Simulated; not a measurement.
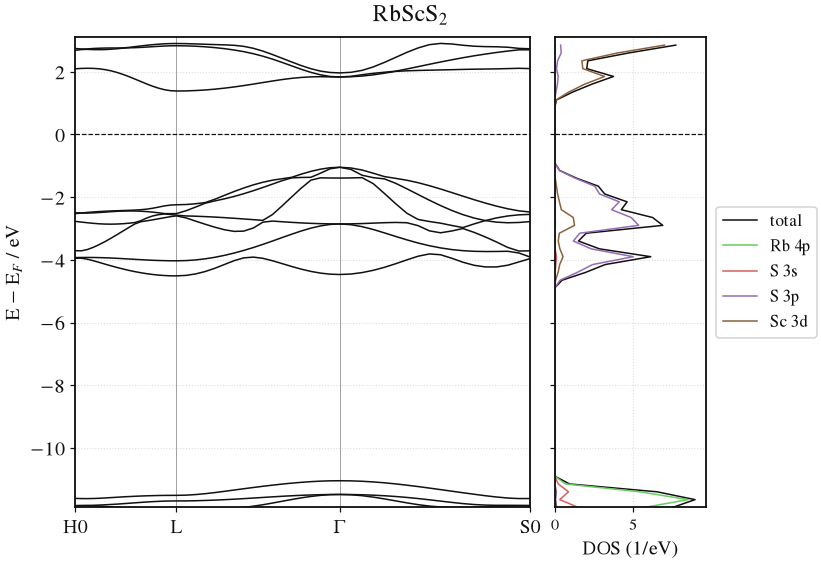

Band structure and density of states. Energies are counted from the Fermi level. The partial curves are projected on Löwdin-orthogonalised atomic shells.

Calculation on RbScS2, space group R-3m (No. 166), 4 atoms in the cell, a database entry, rescaled.

Method: DFT with r2SCAN, PAW plane waves, no spin polarisation, 8×8×4 k mesh, Fermi-Dirac smearing of 0.1 eV.

> Is there a gap? Give its size, its kind and where the band edges lie.

The bands leave a gap. The gap along this path is 2.43 eV and indirect, from the valence-band top at Γ to the conduction-band bottom at L; the smallest direct gap is 2.88 eV, at Γ. Points of the k mesh off the path narrow it to 2.09 eV.

> How much do the top valence band and the lowest conduction band disperse along the path?

The top valence band spans 1.5 eV and the lowest conduction band 0.7 eV.

The run behind this (4 atoms in its input) took 56 s on one thread (processor not recorded). The program was a development build.
